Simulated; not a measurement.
**Al_Si in SiC (F-43m), charge −1**

Wanted: the geometry of Al_Si at charge −1 in SiC (F-43m), and the states that it brings. We take a cell of 54 host atoms with 1 Si taken out and 1 Al put in.

Calculated with an electronic-structure code; plane-wave PAW DFT, r2SCAN; relaxation and single points of a defect supercell at fixed charge in a uniform background.

## (1) The starting structure

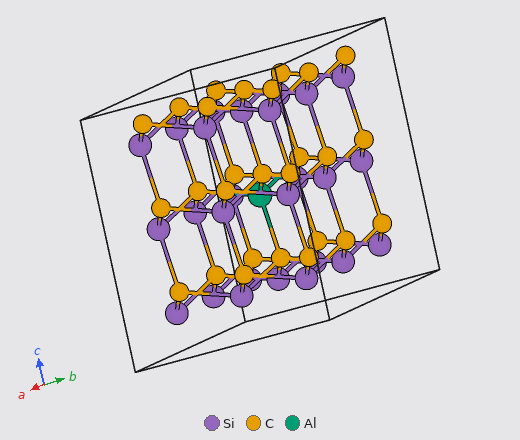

The starting structure, seen slightly off an axis (silicon purple, carbon orange, aluminium teal).

The cell holds 54 atoms: 26 Si, 27 C and 1 Al. Its edges and angles: a = 9.242 Å, b = 9.242 Å, c = 9.242 Å, α = 60.0°, β = 60.0°, γ = 60.0°. It derives from SiC (space group F-43m). Nearest the centre at fractional (0.333, 0.667, 0.667): Al35 at 0.00 Å, C30 at 1.89 Å, C34 at 1.89 Å, C36 at 1.89 Å, C18 at 1.89 Å, Si25 at 3.08 Å, Si23 at 3.08 Å, Si13 at 3.08 Å. The cell carries charge −1.

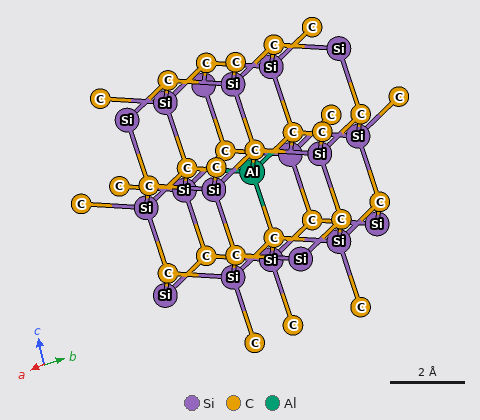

The atoms within 5 Å of the centre.

The host's dielectric constants go in as inputs: 7.06 for the electrons alone, 10.43 with the ions, computed on the host (DFPT, PBEsol, on the r2SCAN cell), and a cell off the functional's own equilibrium shifts the ionic part.

The cell's shortest repeat is 9.2 Å.

## (2) Geometry, r2SCAN

Random displacements of about 0.05 Å break the site symmetry at the start, so that the relaxation can reach a distorted minimum if there is one. Forces are taken on a 2×2×2 shifted mesh. The cell holds 1 electron more than the neutral one, with a uniform background that keeps it neutral on the whole.

Contents of qm1.relax/input.yaml:

```yaml
crystal:
  lattice:
    - [0.0, 6.53488873, 6.53488873]
    - [6.53488873, 0.0, 6.53488873]
    - [6.53488873, 6.53488873, 0.0]
  atoms:
    - { symbol: Si, position: [0.0, 0.0, 0.0] }
    - { symbol: C, position: [0.08333333, 0.08333333, 0.08333333] }
    - { symbol: Si, position: [0.0, 0.0, 0.33333333] }
    - { symbol: C, position: [0.08333333, 0.08333333, 0.41666667] }
    - { symbol: Si, position: [0.0, 0.0, 0.66666667] }
    - { symbol: C, position: [0.08333333, 0.08333333, 0.75] }
    - { symbol: Si, position: [0.0, 0.33333333, 0.0] }
    - { symbol: C, position: [0.08333333, 0.41666667, 0.08333333] }
    - { symbol: Si, position: [0.0, 0.33333333, 0.33333333] }
    - { symbol: C, position: [0.08333333, 0.41666667, 0.41666667] }
    - { symbol: Si, position: [0.0, 0.33333333, 0.66666667] }
    - { symbol: C, position: [0.08333333, 0.41666667, 0.75] }
    - { symbol: Si, position: [0.0, 0.66666667, 0.0] }
    - { symbol: C, position: [0.08333333, 0.75, 0.08333333] }
    - { symbol: Si, position: [0.0, 0.66666667, 0.33333333] }
    - { symbol: C, position: [0.08333333, 0.75, 0.41666667] }
    - { symbol: Si, position: [0.0, 0.66666667, 0.66666667] }
    - { symbol: C, position: [0.08333333, 0.75, 0.75] }
    - { symbol: Si, position: [0.33333333, 0.0, 0.0] }
    - { symbol: C, position: [0.41666667, 0.08333333, 0.08333333] }
    - { symbol: Si, position: [0.33333333, 0.0, 0.33333333] }
    - { symbol: C, position: [0.41666667, 0.08333333, 0.41666667] }
    - { symbol: Si, position: [0.33333333, 0.0, 0.66666667] }
    - { symbol: C, position: [0.41666667, 0.08333333, 0.75] }
    - { symbol: Si, position: [0.33333333, 0.33333333, 0.0] }
    - { symbol: C, position: [0.41666667, 0.41666667, 0.08333333] }
    - { symbol: Si, position: [0.33333333, 0.33333333, 0.33333333] }
    - { symbol: C, position: [0.41666667, 0.41666667, 0.41666667] }
    - { symbol: Si, position: [0.33333333, 0.33333333, 0.66666667] }
    - { symbol: C, position: [0.41666667, 0.41666667, 0.75] }
    - { symbol: Si, position: [0.33333333, 0.66666667, 0.0] }
    - { symbol: C, position: [0.41666667, 0.75, 0.08333333] }
    - { symbol: Si, position: [0.33333333, 0.66666667, 0.33333333] }
    - { symbol: C, position: [0.41666667, 0.75, 0.41666667] }
    - { symbol: Al, position: [0.33333333, 0.66666667, 0.66666667] }
    - { symbol: C, position: [0.41666667, 0.75, 0.75] }
    - { symbol: Si, position: [0.66666667, 0.0, 0.0] }
    - { symbol: C, position: [0.75, 0.08333333, 0.08333333] }
    - { symbol: Si, position: [0.66666667, 0.0, 0.33333333] }
    - { symbol: C, position: [0.75, 0.08333333, 0.41666667] }
    - { symbol: Si, position: [0.66666667, 0.0, 0.66666667] }
    - { symbol: C, position: [0.75, 0.08333333, 0.75] }
    - { symbol: Si, position: [0.66666667, 0.33333333, 0.0] }
    - { symbol: C, position: [0.75, 0.41666667, 0.08333333] }
    - { symbol: Si, position: [0.66666667, 0.33333333, 0.33333333] }
    - { symbol: C, position: [0.75, 0.41666667, 0.41666667] }
    - { symbol: Si, position: [0.66666667, 0.33333333, 0.66666667] }
    - { symbol: C, position: [0.75, 0.41666667, 0.75] }
    - { symbol: Si, position: [0.66666667, 0.66666667, 0.0] }
    - { symbol: C, position: [0.75, 0.75, 0.08333333] }
    - { symbol: Si, position: [0.66666667, 0.66666667, 0.33333333] }
    - { symbol: C, position: [0.75, 0.75, 0.41666667] }
    - { symbol: Si, position: [0.66666667, 0.66666667, 0.66666667] }
    - { symbol: C, position: [0.75, 0.75, 0.75] }
  host:
    repeats: [3, 3, 3]
    atoms:
      - { symbol: Si, position: [0.0, 0.0, 0.0] }
      - { symbol: C, position: [0.25, 0.25, 0.25] }
total_charge: -1
basis:
  ecutwfc: 500
  xc_grid: 2
hamiltonian:
  xc: r2scan
  pseudopotentials: { kind: paw, paw: { folder: soft_1 } }
kpoints:
  mp_grid: { grid: [2, 2, 2], shift: [0.5, 0.5, 0.5] }
scf:
  occupations: { method: fixed }
  max_iter: 100
output:
  forces: true
  charged_corrections:
    epsilon: 7.06
    static_epsilon: 10.43
    defect_position: [0.333333, 0.666667, 0.666667]
relax:
  f_tol: 0.02
  max_steps: 80
  random_displacement: { amplitude: 0.05, seed: 8507 }
checkpoint:
  write: "../qm1.relax.run"
  compress: false
  write_wavefunctions: true
  write_every: 100000
```

Launch:

```sh
$ dft run input.yaml --threads 4 --pin off --max-ram 7536MiB --backend cpu --events-out ev --progress --plain --runs-dir out
```

Numbers of over 12 decimals in the logs are rounded to 6 here.

Output:

```text
[... repeated set-up lines and file paths are left out, and long positions are rounded to six places ...]
Engine: dft, x86_64-unknown-linux-gnu
Pseudopotentials: kind: paw
Pseudopotential: Si, paw, valence charge 4, recommended cutoff 500 eV (meta_gga), soft_1/Si.paw
Pseudopotential: C, paw, valence charge 4, recommended cutoff 500 eV (meta_gga), soft_1/C.paw
Pseudopotential: Al, paw, valence charge 3, recommended cutoff 500 eV (meta_gga), soft_1/Al.paw
Functional definition: r2SCAN
  parameter k0 = 0.174
  parameter k1 = 0.065
  parameter a1 = 4.9479
  exchange = r2scan_x(k0 = k0, k1 = k1, a1 = a1)
  correlation = r2scan_c
Crystal: 54 atoms, lattice volume = 558.142 Å³
Basis set: ecut = 500 eV, 14163 PW (Γ), exchange–correlation on 144×144×144 points (8 copies of the dense FFT grid, shifted against one another)
Bands: 162, of which v1, the nominal top of the filled ones, is band 108 counted from 1 (107 counted from 0)
Symmetry: 1 space group operations
k-points: 4 of 8 (time reversal used)
Non-local potential: Si, projectors of the file, l = 0: 2, l = 1: 2, l = 2: 1
Non-local potential: C, projectors of the file, l = 0: 2, l = 1: 2, l = 2: 1
Non-local potential: Al, projectors of the file, l = 0: 2, l = 1: 2, l = 2: 1
PAW form: soft (Blöchl's): semilocal exchange-correlation on the pseudo side does not see the compensation charge
PAW frozen core: Si, regenerated for the run's functional (the file was generated under x = pbe(κ = 0.804, μ = 0.219515), c = pbe(β = 0.066725))
PAW frozen core: C, regenerated for the run's functional (the file was generated under x = pbe(κ = 0.804, μ = 0.219515), c = pbe(β = 0.066725))
PAW frozen core: Al, regenerated for the run's functional (the file was generated under x = pbe(κ = 0.804, μ = 0.219515), c = pbe(β = 0.066725))
PAW one-centre angular grid: Si, 302 points (default); XC on 160 Gauss nodes
PAW one-centre angular grid: C, 302 points (default); XC on 219 of its mesh's 2255 points in the sphere
PAW one-centre angular grid: Al, 302 points (default); XC on 160 Gauss nodes
Initial density: superposition of atomic densities (chi_scale 0.1, normalization cell, long waves kept (reshape's long-wave potential 0.03 eV rms))
Initial wavefunctions: pseudopotential atomic-orbital guess
Functional: x = r2scan, c = r2scan; τ floored in thin density (d = 2e-4 eV/Å³)
SCF iter   1: F=—  HF=-23983.937210 eV  |F-HF|=—  |Δ(HF+E_count)|=         —  Δρ=1.33e-1  dr2=1.23e2  dr2_τ=1.42e1  ethr=3.10e-3  ⟨swp⟩=5.0  Hψ=2269  notcnv=0  defer=204
preconditioner: auto → Resta (q_TF=auto, 2.329 Å⁻¹)  ε∞=3.9  [insulator: Δε(μ)=3.623 eV  Ē_g=13.608 eV  n_scr=112 (ndim 8)  ℏωp=23.1 eV  f_vac=0.000  ε∞_Penn≈3.9]
SCF iter   2: F=—  HF=-23953.414065 eV  |F-HF|=—  |Δ(HF+E_count)|=    3.05e1  Δρ=4.93e-2  dr2=1.30e1  dr2_τ=1.38e0  ethr=3.10e-3  ⟨swp⟩=3.2  Hψ=1418  notcnv=0  defer=195
SCF iter   3: F=—  HF=-23954.095027 eV  |F-HF|=—  |Δ(HF+E_count)|=   6.81e-1  Δρ=1.88e-2  dr2=1.29e0  dr2_τ=4.37e-2  ethr=3.10e-3  ⟨swp⟩=2.2  Hψ=877  notcnv=0  defer=204
SCF iter   4: F=—  HF=-23954.343243 eV  |F-HF|=—  |Δ(HF+E_count)|=   2.48e-1  Δρ=1.66e-3  dr2=1.04e-2  dr2_τ=1.25e-3  ethr=5.98e-4  ⟨swp⟩=3.0  Hψ=1124  notcnv=0  defer=204
SCF iter   5: F=—  HF=-23954.345174 eV  |F-HF|=—  |Δ(HF+E_count)|=   1.93e-3  Δρ=3.84e-4  dr2=7.80e-4  dr2_τ=5.98e-5  ethr=4.81e-6  ⟨swp⟩=2.2  Hψ=900  notcnv=0  defer=208
SCF iter   6: F=—  HF=-23954.345200 eV  |F-HF|=—  |Δ(HF+E_count)|=   2.67e-5  Δρ=1.13e-4  dr2=7.85e-5  dr2_τ=1.06e-5  ethr=3.61e-7  ⟨swp⟩=2.0  Hψ=824  notcnv=0  defer=208
SCF iter   7: F=-23954.345197 eV  HF=-23954.345198 eV  |F-HF|=4.50e-7  |Δ(HF+E_count)|=   2.70e-6  Δρ=2.94e-5  dr2=4.50e-6  dr2_τ=3.77e-7  ethr=4.63e-9  ⟨swp⟩=5.0  Hψ=2217  notcnv=0
SCF 1 converged in 7 iterations: F = -23954.345197 eV  dr2 = 4.50e-6
  greatest PAW one-centre occupation: 0.666 electrons in one spin orbital (limit 2), on the C atom at site 33 (counted from 0), in its partial waves of l = 0
relax step   1: F+E_penalty+E_count = -23954.34519729 eV  Δ(F+E_penalty+E_count) = +0.000e0 eV  max|allowed force component| = 2.582e0 eV/Å  Δτ_max = 0.0000 Å  (7 SCF iters, dr2 threshold 1.00e-5 eV, accepted)
[... the SCF cycles and remarks between the steps are left out from here to the last step ...]
relax step   2: F+E_penalty+E_count = -23955.72651525 eV  Δ(F+E_penalty+E_count) = -1.381e0 eV  max|allowed force component| = 1.307e0 eV/Å  Δτ_max = 0.0684 Å  (5 SCF iters, dr2 threshold 1.00e-4 eV, accepted)
relax step   3: F+E_penalty+E_count = -23956.12151253 eV  Δ(F+E_penalty+E_count) = -3.950e-1 eV  max|allowed force component| = 5.420e-2 eV/Å  Δτ_max = 0.0475 Å  (5 SCF iters, dr2 threshold 1.00e-4 eV, accepted)
relax step   4: F+E_penalty+E_count = -23956.12151334 eV  Δ(F+E_penalty+E_count) = -8.180e-7 eV  max|allowed force component| = 5.418e-2 eV/Å  Δτ_max = 0.0000 Å  (3 SCF iters, accepted)
SCF iter   1: F=—  HF=-23956.122371 eV  |F-HF|=—  |Δ(HF+E_count)|=         —  Δρ=2.15e-4  dr2=4.91e-4  dr2_τ=3.65e-4  ethr=2.09e-6  ⟨swp⟩=4.0  Hψ=1108  notcnv=0  defer=208
SCF iter   2: F=—  HF=-23956.122272 eV  |F-HF|=—  |Δ(HF+E_count)|=   9.90e-5  Δρ=1.09e-4  dr2=1.05e-4  dr2_τ=3.77e-7  ethr=2.28e-7  ⟨swp⟩=2.0  Hψ=912  notcnv=0  defer=208
SCF iter   3: F=—  HF=-23956.122249 eV  |F-HF|=—  |Δ(HF+E_count)|=   2.31e-5  Δρ=1.37e-5  dr2=9.14e-7  dr2_τ=1.37e-7  ethr=4.87e-8  ⟨swp⟩=2.0  Hψ=817  notcnv=0  defer=189
SCF iter   4: F=—  HF=-23956.122018 eV  |F-HF|=—  |Δ(HF+E_count)|=   2.30e-4  Δρ=5.33e-6  dr2=1.45e-7  dr2_τ=1.06e-8  ethr=4.63e-11  ⟨swp⟩=5.2  Hψ=2333  notcnv=0
SCF iter   5: F=-23956.122018 eV  HF=-23956.122018 eV  |F-HF|=2.19e-9  |Δ(HF+E_count)|=   3.56e-8  Δρ=1.06e-6  dr2=8.15e-9  dr2_τ=7.03e-10  ethr=4.63e-11  ⟨swp⟩=4.0  Hψ=1852  notcnv=0
SCF 5 converged in 5 iterations: F = -23956.122018 eV  dr2 = 8.15e-9
relax step   5: F+E_penalty+E_count = -23956.12201830 eV  Δ(F+E_penalty+E_count) = -5.050e-4 eV  max|allowed force component| = 5.005e-3 eV/Å  Δτ_max = 0.0034 Å  (5 SCF iters, accepted)
NSCF: frozen V_eff on 4 k-points
the band table was solved once a step of the walk had ended and its energy, with any forces and stress, was formed, with the checks that follow a solve (3784 applications of the Hamiltonian). They found nothing against the state; [...]
iter 1 solved again at ethr=3.80e-12 eV; its pass at ethr=3.10e-3 eV (dr2=8.22e-9 eV) is discarded
SCF iter   1: F=—  HF=-23956.122018 eV  |F-HF|=—  |Δ(HF+E_count)|=         —  Δρ=1.06e-6  dr2=8.16e-9  dr2_τ=7.03e-10  ethr=3.80e-12  ⟨swp⟩=1.0  Hψ=1812  notcnv=0
SCF iter   2: F=-23956.122018 eV  HF=-23956.122018 eV  |F-HF|=3.27e-10  |Δ(HF+E_count)|=  1.38e-10  Δρ=5.57e-7  dr2=1.95e-9  dr2_τ=6.06e-11  ethr=3.78e-12  ⟨swp⟩=3.0  Hψ=1426  notcnv=0
SCF 6 converged in 2 iterations: F = -23956.122018 eV  dr2 = 1.95e-9
NSCF: frozen V_eff on 4 k-points
the band table was solved once a step of the walk had ended and its energy, with any forces and stress, was formed, with the checks that follow a solve (2434 applications of the Hamiltonian). They found nothing against the state; [...]
SCF converged after 2 iterations
Free energy (F): -23956.122018 eV
Harris-Foulkes:  -23956.122018 eV  (|F-HF|=3.27e-10)
Internal energy: -23956.122018 eV  (E = F + TS)
E sigma→0 (E₀):  -23956.122018 eV
Fermi energy:    9.367439 eV
--- Per-component energies (eV) ---
  E_band       = 689.291976
  E_kinetic    = 3616.906719
  E_local      = -2587.686636  (includes V_loc(G=0)·N_el)
  E_nonlocal   = 1180.719834
  E_hartree    = 883.709310
  E_xc         = -2734.148085
  E_vxc        = -3179.074945  (∫ρ·V_xc dr)
  E_paw        = -16696.372149  (= ΣΔE_a)
  E_vpaw       = -256.880612  (= ΣTr[D̂ρ^β])
  E_aug_tail   = 0.000380  (compensation charges beyond the density's cutoff)
  E_vtau       = 147.888695  (kinetic-family band-sum trace: ∫τ·v_τ [+ j·A + Jᵃ·Aᵃ] dr)
  E_ewald      = -7616.535128
  E_core_change = -2.716264  (= ΣΔE_core)
  E_smearing   = -0.000000  (= −TS)
  E_closure    = -0.000000  (closes the sum)
  E_deformation_potential = -18.074162  (in the stress; not in F)
  Σ components = -23956.122018   (vs F -23956.122018, Δ=0.00e0)
--- Forces (eV/Å), atoms counted from 1 ---
  atom   1  Si     0.00059980    -0.00007791    -0.00002600
  atom   2  C     -0.00030209    -0.00003187     0.00024488
  [... 2 atoms left out ...]
  atom   5  Si     0.00016297    -0.00019570     0.00457945
  [... 7 atoms left out ...]
  atom  13  Si     0.00007816     0.00439828    -0.00019650
  [... 4 atoms left out ...]
  atom  18  C      0.00218717    -0.00268060    -0.00242802
  [... 4 atoms left out ...]
  atom  23  Si     0.00017013    -0.00428283     0.00001204
  [... 6 atoms left out ...]
  atom  30  C     -0.00237190     0.00178532    -0.00233501
  atom  31  Si     0.00038102     0.00016813    -0.00429722
  [... 2 atoms left out ...]
  atom  34  C     -0.00242172    -0.00261613     0.00208836
  atom  35  Al     0.00000853     0.00025842    -0.00019194
  atom  36  C      0.00209829     0.00193135     0.00236335
  [... 16 atoms left out ...]
  atom  53  Si    -0.00427887     0.00034053     0.00023790
  [... 1 atom left out ...]
  max |Σ_I F_I| component: 5.86e-3 eV/Å
--- Charged-cell corrections in eV (Makov–Payne, q = -1.000 e, ε = 10.430) ---
  F (periodic)     = -23956.122018  (uncorrected; the corrections below are reported, never added to it)
  E_corr1          = +0.242156  (monopole, q²α_M/2εL)
  F Makov-Payne    = -23955.879862  (F + E_corr1; no measured alignment; for a localised charge, not one spread in a band: unchecked)
  no potential alignment in this run, which stands beside a crystal: run the host's input off dft write-host-input, and read the two finished runs by dft place-levels (neither reads a slab, a wire or a sheet, whose cell leaves a vacuum)
--- Band table (eV) ---
  k-point 0: bands = ["-6.7191", "-5.6276", "-4.9597", "-4.9597", [... 154 left out ...] "17.9858", "17.9858", "18.2798", "18.4724"]
  k-point 1: bands = ["-6.3570", "-5.9817", "-5.6203", "-5.2936", [... 154 left out ...] "17.9455", "17.9653", "18.1040", "18.1858"]
  [... further k-points left out ...]
--- Relaxed structure (5 steps of the walk, 5 accepted, 0 SCFs on fresh bases) ---
  F+E_penalty+E_count = -23956.12201830 eV   max|allowed force component| = 5.005e-3 eV/Å
  atoms:
    - { symbol: Si, position: [0.000801, -0.001112, 0.000280] }
    - { symbol: C, position: [0.083820, 0.082586, 0.083983] }
    [... 2 atoms left out ...]
    - { symbol: Si, position: [-0.000198, -0.002727, 0.668618] }
    [... 7 atoms left out ...]
    - { symbol: Si, position: [-0.000194, 0.667227, -0.001341] }
    [... 4 atoms left out ...]
    - { symbol: C, position: [0.073548, 0.752683, 0.754070] }
    [... 4 atoms left out ...]
    - { symbol: Si, position: [0.335081, -0.002743, 0.668612] }
    [... 6 atoms left out ...]
    - { symbol: C, position: [0.420539, 0.405700, 0.754067] }
    - { symbol: Si, position: [0.335084, 0.667219, -0.001358] }
    [... 2 atoms left out ...]
    - { symbol: C, position: [0.420544, 0.752683, 0.407073] }
    - { symbol: Al, position: [0.333756, 0.665917, 0.667280] }
    - { symbol: C, position: [0.420532, 0.752675, 0.754063] }
    [... 16 atoms left out ...]
    - { symbol: Si, position: [0.665113, 0.667219, 0.668613] }
    [... 1 atom left out ...]
```

It took 2.3 min on 4 threads of Intel Xeon Platinum 8259CL at 2.50GHz (Skylake/Cascade Lake), shared host; peak memory 2.8 GiB; 8.3 min of CPU time.

The steps of the relaxation:

| step | energy less that of the first step (eV) | largest force component (eV/Å) |
| --- | --- | --- |
| 1 | 0.0000 | 2.5824 |
| 2 | -1.3813 | 1.3067 |
| 3 | -1.7763 | 0.0542 |
| 4 | -1.7763 | 0.0542 |
| 5 | -1.7768 | 0.0050 |

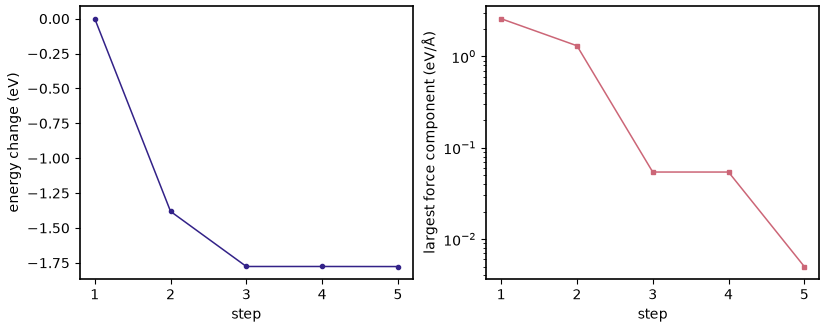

Energy and largest force along the relaxation.

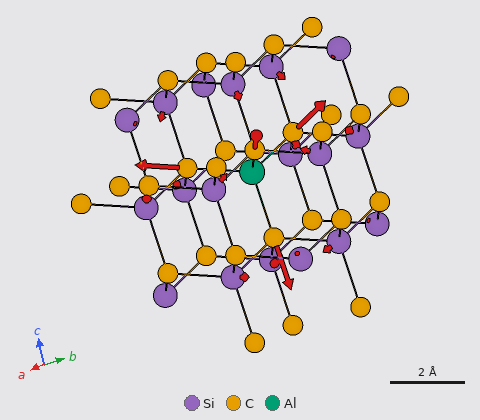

Displacements in the relaxation from the typed sites near the centre, exaggerated, the mean shift taken out; the longest in the cell stands for 0.08 Å.

The atoms that moved most (Å, from the sites as typed, ahead of the random displacement, the mean shift of all atoms taken out):

| atom | dx | dy | dz | length |
| --- | --- | --- | --- | --- |
| C36 | 0.045 | 0.045 | 0.045 | 0.077 |
| C34 | -0.045 | -0.045 | 0.045 | 0.077 |
| C18 | 0.045 | -0.045 | -0.044 | 0.077 |
| C30 | -0.044 | 0.045 | -0.044 | 0.077 |
| Si47 | 0.004 | -0.004 | -0.017 | 0.018 |
| Si25 | -0.017 | -0.004 | 0.004 | 0.018 |
| Si13 | -0.004 | -0.017 | 0.004 | 0.018 |
| Si51 | 0.004 | -0.017 | -0.004 | 0.018 |

The largest force component ends at 0.0050 eV/Å, within the tolerance of 0.02 eV/Å. The energy fell by 1.78 eV, counted from the randomly displaced start.

Neighbours of Al35 at the end:

| atom | distance (Å) |
| --- | --- |
| C34 | 1.963 |
| C18 | 1.963 |
| C30 | 1.964 |
| C36 | 1.964 |
| Si33 | 3.074 |
| Si17 | 3.074 |
| Si29 | 3.074 |
| Si21 | 3.074 |
| Si5 | 3.074 |
| Si51 | 3.074 |
| Si13 | 3.074 |
| Si23 | 3.074 |
| Si47 | 3.075 |
| Si25 | 3.075 |
| Si53 | 3.075 |
| Si31 | 3.075 |

(Part 1 of 2 ends here.)

[Logs are printed without paths, hosts, clocks, repeated set-up lines and the standing remarks that a program may print on its own settings, such as how far it seeks lower states.]

[Hosts, paths, dates, database ids (printed as entryN), source tags and the programs' standing remarks are cut or masked in the printed files.]

[A defect's name tells the site on which it was built; relaxed atoms can leave that site.]

[For some hosts the program warned that the k-mesh of the response run may be too coarse for force constants and the static dielectric constant; such warnings are not shown here.]
